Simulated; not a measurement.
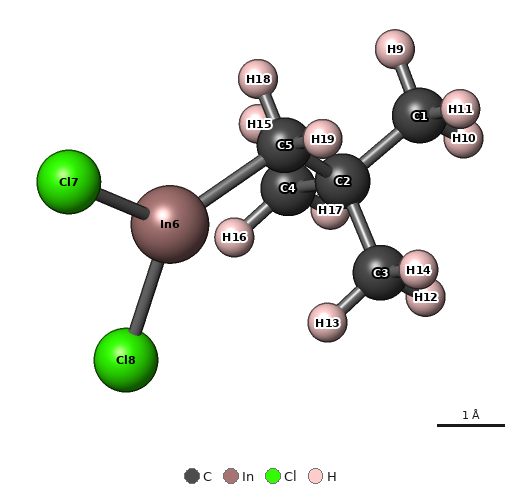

*The structure as given in the input (ball-and-stick view, seen at a tilt; atoms are numbered from 1 in the order of the input). Sticks mark near contacts.*

Bond lengths as drawn: Cl–In 2.33 Å, C–C 1.53 Å, C–H 1.09 Å and C–In 2.14 Å.

# Run report: C5H11Cl2In, molecular dynamics

- system: C5H11Cl2In
- method: RKS PBE-d3bj/def2-SVP

The geometry comes from this level: PBE0-D4/def2-TZVP. Figures and captions count atoms from 1; the log counts them from 0 in places.

### Input
```yaml
crystal:
  periodic: [false, false, false]
  atoms:
    - {symbol: C, position_ang: [0.203780, 1.362143, -1.442158]}
    - {symbol: C, position_ang: [0.045863, 0.197673, -0.460845]}
    - {symbol: C, position_ang: [1.223291, -0.758742, -0.623262]}
    - {symbol: C, position_ang: [-1.258912, -0.535128, -0.757643]}
    - {symbol: C, position_ang: [0.021241, 0.777003, 0.952246]}
    - {symbol: In, position_ang: [-0.206383, -0.645582, 2.540678]}
    - {symbol: Cl, position_ang: [-0.331515, -0.008980, 4.778882]}
    - {symbol: Cl, position_ang: [-0.366133, -2.964753, 2.363987]}
    - {symbol: H, position_ang: [-0.626879, 2.067191, -1.353131]}
    - {symbol: H, position_ang: [0.227038, 0.997829, -2.472768]}
    - {symbol: H, position_ang: [1.132161, 1.908997, -1.257615]}
    - {symbol: H, position_ang: [1.284870, -1.126231, -1.650612]}
    - {symbol: H, position_ang: [1.123284, -1.633107, 0.027877]}
    - {symbol: H, position_ang: [2.169323, -0.261839, -0.389882]}
    - {symbol: H, position_ang: [-2.121066, 0.123776, -0.619931]}
    - {symbol: H, position_ang: [-1.385073, -1.408568, -0.109531]}
    - {symbol: H, position_ang: [-1.275989, -0.894319, -1.789627]}
    - {symbol: H, position_ang: [-0.803289, 1.484446, 1.082449]}
    - {symbol: H, position_ang: [0.944377, 1.318192, 1.180906]}
basis:
  gaussian: {orbitals: def2-SVP}
hamiltonian: {xc: {name: PBE}, dispersion: d3bj}
md: {timestep: 0.5 fs, n_steps: 20, ensemble: nvt_nose_hoover, temperature: 1500, initial_velocities: maxwell_boltzmann, seed: 349}
```

Run on 4 CPU threads, shared host.

Command:
```bash
dft run in.yaml --threads 4 --pin off --events-out ev --progress --plain --max-ram 46080MiB --backend cuda --devices 0, --max-vram 37GiB
```

### Log
```
Functional definition: PBE
  name "PBE"
  cite "Perdew, Burke & Ernzerhof, Phys. Rev. Lett. 77, 3865 (1996) doi:10.1103/PhysRevLett.77.3865"
  parent pbe
  parameter kappa = 0.804
  parameter beta = 0.06672455060314922
  exchange = pbe_x(kappa = kappa, mu = beta*pi^2/3)
  correlation = pbe_c(beta = beta)
2134 factors; their error is unknown
mean field evaluation 1: about -35536.9197 eV, gradient 8.8e1 eV
mean field evaluation 2: about -35412.0651 eV, gradient 2.0e2 eV
mean field evaluation 4: about -35556.8319 eV, gradient 1.3e1 eV
mean field evaluation 8: about -35557.2365 eV, gradient 1.6e-1 eV
mean field evaluation 16: about -35557.1490 eV, gradient 2.3e-3 eV
mean field -35557.14897757 eV, -1306.7011234246 hartree, gradient 4.9e-5 eV, S^2 0.000000; 0 other end points of the search recorded, 0 dependent functions left out
the calculation of the forces begins
reference -35557.14902996 eV, -1306.7011253498 hartree; 48, 48 occupied and 139, 139 virtual orbitals, 2134 factors
md step     0: t =     0.00 fs  T =  1500.0 K  F+E_penalty+E_count = -35557.71941323 eV  E_kin = 3.296130 eV  conserved = -35554.42328326 eV  (30 SCF iters)
these checks for a lower state are left out or cut short: starts, cluster_reference, orbital_swaps, neighbouring_geometries, increment
2134 factors; their error is unknown
mean field -35557.09458074 eV, -1306.6991243777 hartree, gradient 2.1e-5 eV, S^2 0.000000; 0 other end points of the search recorded, 0 dependent functions left out
[... from here on the field's lines of each further geometry are left out, up to the last ...]
md step     1: t =     0.50 fs  T =  1476.0 K  F+E_penalty+E_count = -35557.66600883 eV  E_kin = 3.243414 eV  conserved = -35554.42259506 eV  (31 SCF iters, 3 dispersion substeps)
md step     2: t =     1.00 fs  T =  1414.0 K  F+E_penalty+E_count = -35557.52769270 eV  E_kin = 3.107105 eV  conserved = -35554.42059180 eV  (31 SCF iters, 3 dispersion substeps)
md step     3: t =     1.50 fs  T =  1327.5 K  F+E_penalty+E_count = -35557.33516721 eV  E_kin = 2.917027 eV  conserved = -35554.41815633 eV  (31 SCF iters, 3 dispersion substeps)
md step     4: t =     2.00 fs  T =  1233.2 K  F+E_penalty+E_count = -35557.12603371 eV  E_kin = 2.709836 eV  conserved = -35554.41624085 eV  (30 SCF iters, 3 dispersion substeps)
md step     5: t =     2.50 fs  T =  1144.5 K  F+E_penalty+E_count = -35556.93032069 eV  E_kin = 2.515023 eV  conserved = -35554.41538886 eV  (31 SCF iters, 3 dispersion substeps)
md step     6: t =     3.00 fs  T =  1068.0 K  F+E_penalty+E_count = -35556.76208733 eV  E_kin = 2.346760 eV  conserved = -35554.41549251 eV  (31 SCF iters, 3 dispersion substeps)
md step     7: t =     3.50 fs  T =  1003.4 K  F+E_penalty+E_count = -35556.62063661 eV  E_kin = 2.204898 eV  conserved = -35554.41600567 eV  (31 SCF iters, 3 dispersion substeps)
md step     8: t =     4.00 fs  T =   947.6 K  F+E_penalty+E_count = -35556.49835277 eV  E_kin = 2.082341 eV  conserved = -35554.41641068 eV  (31 SCF iters, 3 dispersion substeps)
md step     9: t =     4.50 fs  T =   897.7 K  F+E_penalty+E_count = -35556.38848609 eV  E_kin = 1.972520 eV  conserved = -35554.41652627 eV  (31 SCF iters, 3 dispersion substeps)
md step    10: t =     5.00 fs  T =   852.2 K  F+E_penalty+E_count = -35556.28827118 eV  E_kin = 1.872538 eV  conserved = -35554.41648483 eV  (31 SCF iters, 3 dispersion substeps)
md step    11: t =     5.50 fs  T =   810.9 K  F+E_penalty+E_count = -35556.19742920 eV  E_kin = 1.781883 eV  conserved = -35554.41651950 eV  (30 SCF iters, 3 dispersion substeps)
md step    12: t =     6.00 fs  T =   773.4 K  F+E_penalty+E_count = -35556.11504564 eV  E_kin = 1.699518 eV  conserved = -35554.41675181 eV  (30 SCF iters, 3 dispersion substeps)
md step    13: t =     6.50 fs  T =   738.3 K  F+E_penalty+E_count = -35556.03799538 eV  E_kin = 1.622427 eV  conserved = -35554.41707244 eV  (30 SCF iters, 3 dispersion substeps)
md step    14: t =     7.00 fs  T =   704.2 K  F+E_penalty+E_count = -35555.96269631 eV  E_kin = 1.547355 eV  conserved = -35554.41715339 eV  (30 SCF iters, 3 dispersion substeps)
md step    15: t =     7.50 fs  T =   671.4 K  F+E_penalty+E_count = -35555.88991748 eV  E_kin = 1.475439 eV  conserved = -35554.41662405 eV  (31 SCF iters, 3 dispersion substeps)
md step    16: t =     8.00 fs  T =   644.8 K  F+E_penalty+E_count = -35555.82984972 eV  E_kin = 1.416947 eV  conserved = -35554.41540755 eV  (31 SCF iters, 3 dispersion substeps)
md step    17: t =     8.50 fs  T =   633.2 K  F+E_penalty+E_count = -35555.80248741 eV  E_kin = 1.391358 eV  conserved = -35554.41402233 eV  (31 SCF iters, 3 dispersion substeps)
md step    18: t =     9.00 fs  T =   645.8 K  F+E_penalty+E_count = -35555.82927736 eV  E_kin = 1.419131 eV  conserved = -35554.41346928 eV  (31 SCF iters, 3 dispersion substeps)
md step    19: t =     9.50 fs  T =   686.0 K  F+E_penalty+E_count = -35555.91823185 eV  E_kin = 1.507510 eV  conserved = -35554.41453514 eV  (31 SCF iters, 3 dispersion substeps)
the calculation of the forces begins
reference -35555.46968096 eV, -1306.6394104124 hartree; 48, 48 occupied and 139, 139 virtual orbitals, 2134 factors
2134 factors; their error is unknown
mean field evaluation 192: about -35555.5548 eV, gradient 1.5e-1 eV
mean field -35555.46962870 eV, -1306.6394084917 hartree, gradient 2.1e-5 eV, S^2 0.000000; 1 other end points of the search recorded, 0 dependent functions left out
the calculation of the forces begins
reference -35555.46968096 eV, -1306.6394104124 hartree; 48, 48 occupied and 139, 139 virtual orbitals, 2134 factors
md step    20: t =    10.00 fs  T =   746.3 K  F+E_penalty+E_count = -35556.05270111 eV  E_kin = 1.640036 eV  conserved = -35554.41704755 eV  (31 SCF iters, 3 dispersion substeps)
```

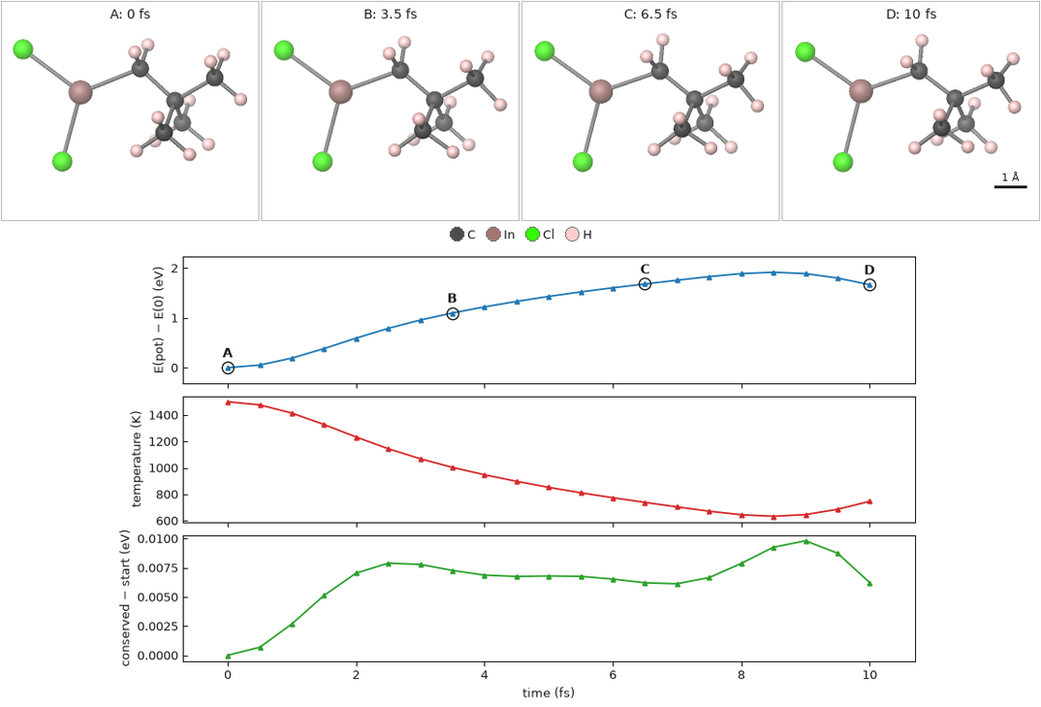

*Frames of the molecular dynamics (ball-and-stick, seen at a tilt) above the curves, on which the letters mark them.*

The trajectory kept here has 21 frames over 10 fs. The temperature starts at 1500 K, ranges from 633 to 1500 K and averages 719 K over the second half. The potential energy ends 1.667 eV above its first value. The conserved quantity stays within 0.0098 eV. After an unweighted best fit of the last frame on the first, the root-mean-square displacement is 0.21 Å, and H19 has moved furthest (0.39 Å).

```
Total energy: -35556.05275337 eV, -1306.6608379282 hartree
Atom 0 at     0.258279     1.288668    -1.496035 Å, force    -1.570312    -0.362431     1.389266 eV/Å
Atom 1 at    -0.070824     0.244148    -0.404724 Å, force     2.669469     0.270411    -1.176616 eV/Å
Atom 2 at     1.172442    -0.653453    -0.466355 Å, force     0.489831    -0.089951     0.106093 eV/Å
Atom 3 at    -1.208572    -0.532515    -0.875685 Å, force    -2.488990    -0.595088     0.115877 eV/Å
Atom 4 at    -0.053837     0.670981     0.991146 Å, force    -0.851470     2.514649     1.160795 eV/Å
Atom 5 at    -0.220544    -0.614482     2.560769 Å, force    -0.733929    -2.355177    -1.325263 eV/Å
Atom 6 at    -0.263782    -0.059540     4.691405 Å, force    -0.001954     0.776778     2.833718 eV/Å
Atom 7 at    -0.362259    -2.987305     2.355158 Å, force     0.044242    -0.082563    -0.031787 eV/Å
Atom 8 at    -0.505574     2.045004    -1.685731 Å, force    -0.132417     0.558644     0.195916 eV/Å
Atom 9 at     0.376539     0.699056    -2.365397 Å, force     0.075733    -0.733702    -1.763337 eV/Å
Atom 10 at     1.220280     1.593707    -1.239023 Å, force     2.113724     1.829379     0.276216 eV/Å
Atom 11 at     1.157456    -0.938543    -1.469201 Å, force     0.355360    -1.407680    -2.411596 eV/Å
Atom 12 at     1.194325    -1.564930     0.131749 Å, force    -0.370789    -0.431729     0.539273 eV/Å
Atom 13 at     2.162595    -0.177619    -0.386256 Å, force     0.009209     0.574574     0.497524 eV/Å
Atom 14 at    -2.175083     0.065997    -0.786334 Å, force     0.650442    -0.544055    -0.351750 eV/Å
Atom 15 at    -1.263810    -1.344098    -0.152991 Å, force    -0.665180    -1.028087     0.135293 eV/Å
Atom 16 at    -1.061934    -0.951770    -1.906652 Å, force    -0.222116     0.272381     0.468938 eV/Å
Atom 17 at    -0.645155     1.554030     1.308994 Å, force    -0.338911     0.106945    -0.262186 eV/Å
Atom 18 at     0.945537     0.923629     1.344013 Å, force     0.968060     0.726703    -0.396376 eV/Å
Dipole moment:     0.126736     0.594725    -0.550423 e Å
```

### Trajectory as extended XYZ (Å, eV, eV/Å), 5 of the 21 frames kept, from step=0 to step=20
```
19
Properties=species:S:1:pos:R:3:forces:R:3 step=0 time_fs=0.0 energy=-35557.71941 temperature=1500.0
C     0.2038    1.3621   -1.4422   -0.0183  -0.1178   0.1452
C     0.0459    0.1977   -0.4608   -0.0050  -0.0390   0.0193
C     1.2233   -0.7587   -0.6233   -0.1174   0.1005   0.0304
C    -1.2589   -0.5351   -0.7576    0.1281   0.0787   0.0437
C     0.0212    0.7770    0.9522   -0.0068  -0.1736  -0.1644
In   -0.2064   -0.6456    2.5407    0.0389   0.2482  -0.2336
Cl   -0.3315   -0.0090    4.7789   -0.0333   0.1716   0.5943
Cl   -0.3661   -2.9648    2.3640   -0.0422  -0.6415  -0.0853
H    -0.6269    2.0672   -1.3531   -0.4021   0.3608   0.0267
H     0.2270    0.9978   -2.4728    0.0128  -0.1660  -0.5096
H     1.1322    1.9090   -1.2576    0.4544   0.2835   0.0740
H     1.2849   -1.1262   -1.6506    0.0467  -0.1932  -0.5058
H     1.1233   -1.6331    0.0279   -0.0485  -0.4277   0.3278
H     2.1693   -0.2618   -0.3899    0.4742   0.2258   0.1078
H    -2.1211    0.1238   -0.6199   -0.4350   0.3068   0.0600
H    -1.3851   -1.4086   -0.1095   -0.0629  -0.4265   0.3259
H    -1.2760   -0.8943   -1.7896   -0.0256  -0.1854  -0.5100
H    -0.8033    1.4844    1.0824   -0.4180   0.3393   0.1019
H     0.9444    1.3182    1.1809    0.4600   0.2554   0.1518
19
Properties=species:S:1:pos:R:3:forces:R:3 step=5 time_fs=2.5 energy=-35556.93032 temperature=1144.5
C     0.2097    1.3481   -1.4527    1.8601  -0.6459  -0.8633
C    -0.0055    0.2019   -0.4367    2.1999   0.6731  -0.9747
C     1.2026   -0.7218   -0.5675    0.4666  -1.4498  -2.8014
C    -1.2347   -0.5195   -0.7961    0.4798  -2.3349   2.2424
C     0.0009    0.7338    0.9434    1.0322   1.0309   1.6674
In   -0.2097   -0.6371    2.5463   -0.1689  -0.4143  -0.5578
Cl   -0.3145   -0.0227    4.7532   -0.0332   0.3365   1.1232
Cl   -0.3652   -2.9693    2.3619   -0.0131  -0.5197  -0.0598
H    -0.6520    2.0364   -1.4573    0.2358   0.5052   0.1382
H     0.2633    0.8733   -2.5193    0.0274   0.7497   1.3754
H     1.2739    1.7834   -1.2000   -1.8890   0.0094  -0.6647
H     1.2595   -1.0548   -1.7142   -0.1471   0.1330   2.0219
H     1.1771   -1.6297    0.0725   -0.3159  -0.0598  -0.1070
H     2.2047   -0.2952   -0.4268    0.1161   0.6887   0.3460
H    -2.0774    0.0732   -0.6568   -2.2381   1.5363   0.2665
H    -1.3116   -1.3836   -0.0656   -0.2943   0.2046  -0.6644
H    -1.2207   -0.8922   -1.7835    0.0639  -0.7330  -1.7379
H    -0.7120    1.5088    1.1688   -1.1775   0.7113  -0.0009
H     0.9488    1.2448    1.3042   -0.2046  -0.4212  -0.7491
19
Properties=species:S:1:pos:R:3:forces:R:3 step=10 time_fs=5.0 energy=-35556.28827 temperature=852.2
C     0.2238    1.3310   -1.4670    1.2508  -0.6669  -0.5119
C    -0.0461    0.2094   -0.4174    3.8267   1.3689  -1.7696
C     1.1847   -0.6917   -0.5246    1.6891  -1.8408  -2.7066
C    -1.2101   -0.5144   -0.8250   -2.9863  -2.2197   0.8974
C    -0.0152    0.6963    0.9431   -0.1008   3.2974   3.4999
In   -0.2131   -0.6289    2.5516   -0.3937  -1.0783  -0.8684
Cl   -0.2976   -0.0359    4.7294   -0.0269   0.5020   1.6870
Cl   -0.3642   -2.9747    2.3597    0.0110  -0.3880  -0.0425
H    -0.6618    2.0329   -1.5529    1.0915   0.0823   0.3065
H     0.3010    0.7895   -2.4939   -0.0190   0.8376   1.1925
H     1.3142    1.6627   -1.1793   -1.9463   0.6216  -0.8272
H     1.2264   -0.9788   -1.6700   -0.0942  -0.3023   1.7577
H     1.2125   -1.6292    0.1113   -0.5038   0.4729  -0.4571
H     2.2431   -0.2901   -0.4433   -0.9567   0.5766   0.4713
H    -2.1413    0.0962   -0.6823    0.2302  -0.2407  -0.2522
H    -1.2561   -1.3510   -0.0573   -0.6134  -0.0212  -0.8816
H    -1.1626   -0.9258   -1.8617   -0.0230   0.1027   0.3750
H    -0.6816    1.5656    1.2521   -0.1839  -0.6633  -0.5948
H     0.9444    1.1498    1.3847   -0.2513  -0.4407  -1.2753
19
Properties=species:S:1:pos:R:3:forces:R:3 step=15 time_fs=7.5 energy=-35555.88992 temperature=671.4
C     0.2436    1.3108   -1.4834   -1.1251  -0.3282   0.8281
C    -0.0681    0.2236   -0.4067    3.9657   1.3584  -1.7984
C     1.1746   -0.6703   -0.4944    1.6775  -0.9334  -0.3254
C    -1.1993   -0.5202   -0.8493   -4.2167  -1.3061  -0.5711
C    -0.0318    0.6745    0.9593   -1.1886   3.7762   3.2424
In   -0.2166   -0.6212    2.5565   -0.6100  -1.7427  -1.1201
Cl   -0.2807   -0.0483    4.7085   -0.0152   0.6523   2.2719
Cl   -0.3633   -2.9808    2.3575    0.0300  -0.2409  -0.0354
H    -0.6111    2.0364   -1.6304    1.0075   0.0352   0.3985
H     0.3379    0.7499   -2.4065    0.0228  -0.2191  -0.8533
H     1.2508    1.5811   -1.2039    0.5902   1.6271  -0.1689
H     1.1886   -0.9234   -1.5346    0.1147  -1.2295  -1.2915
H     1.2185   -1.6041    0.1259   -0.5184   0.2835  -0.1878
H     2.2298   -0.2501   -0.4317   -0.9896   0.5322   0.5828
H    -2.1998    0.1111   -0.7208    1.5635  -1.1138  -0.4762
H    -1.2368   -1.3230   -0.0973   -0.8028  -0.8786  -0.2400
H    -1.1064   -0.9555   -1.9241   -0.2112   0.6291   1.5087
H    -0.6662    1.5883    1.3021    0.1595  -1.0821  -0.7785
H     0.9293    1.0315    1.3931    0.5462   0.1803  -0.9857
19
Properties=species:S:1:pos:R:3:forces:R:3 step=20 time_fs=10.0 energy=-35556.05270 temperature=746.3
C     0.2583    1.2887   -1.4960   -1.5703  -0.3624   1.3893
C    -0.0708    0.2441   -0.4047    2.6695   0.2704  -1.1766
C     1.1724   -0.6535   -0.4664    0.4898  -0.0900   0.1061
C    -1.2086   -0.5325   -0.8757   -2.4890  -0.5951   0.1159
C    -0.0538    0.6710    0.9911   -0.8515   2.5146   1.1608
In   -0.2205   -0.6145    2.5608   -0.7339  -2.3552  -1.3253
Cl   -0.2638   -0.0595    4.6914   -0.0020   0.7768   2.8337
Cl   -0.3623   -2.9873    2.3552    0.0442  -0.0826  -0.0318
H    -0.5056    2.0450   -1.6857   -0.1324   0.5586   0.1959
H     0.3765    0.6991   -2.3654    0.0757  -0.7337  -1.7633
H     1.2203    1.5937   -1.2390    2.1137   1.8294   0.2762
H     1.1575   -0.9385   -1.4692    0.3554  -1.4077  -2.4116
H     1.1943   -1.5649    0.1317   -0.3708  -0.4317   0.5393
H     2.1626   -0.1776   -0.3863    0.0092   0.5746   0.4975
H    -2.1751    0.0660   -0.7863    0.6504  -0.5441  -0.3518
H    -1.2638   -1.3441   -0.1530   -0.6652  -1.0281   0.1353
H    -1.0619   -0.9518   -1.9067   -0.2221   0.2724   0.4689
H    -0.6452    1.5540    1.3090   -0.3389   0.1069  -0.2622
H     0.9455    0.9236    1.3440    0.9681   0.7267  -0.3964
```

### Key numbers

```tsv
quantity	value
outcome	finished
mean temperature over the second half	719 K
trajectory	20 steps, 10 fs
ensemble	nvt_nose_hoover
temperature in the input	1500 K
time step	0.5 fs
potential energy (last step)	−35556.0528 eV
mean-field energy (last step)	−35555.4697 eV
dispersion energy (last step)	−0.5831 eV
SCF solution under orbital rotations (last step)	stable
largest force (length of the vector) (last step)	2.938 eV/Å
dipole moment (last step)	3.94 D
wall time	21 s (CPU time 33 s)
peak memory	0.95 GiB
```

So short a trajectory is not equilibrated. The temperature stays far from the 1500 K of the thermostat over the second half: the run isn't equilibrated.

Hardware used: one NVIDIA H100 GPU, with 4 threads of AMD EPYC 7R13. The machine and GPU were shared with other jobs. The program was a development build.
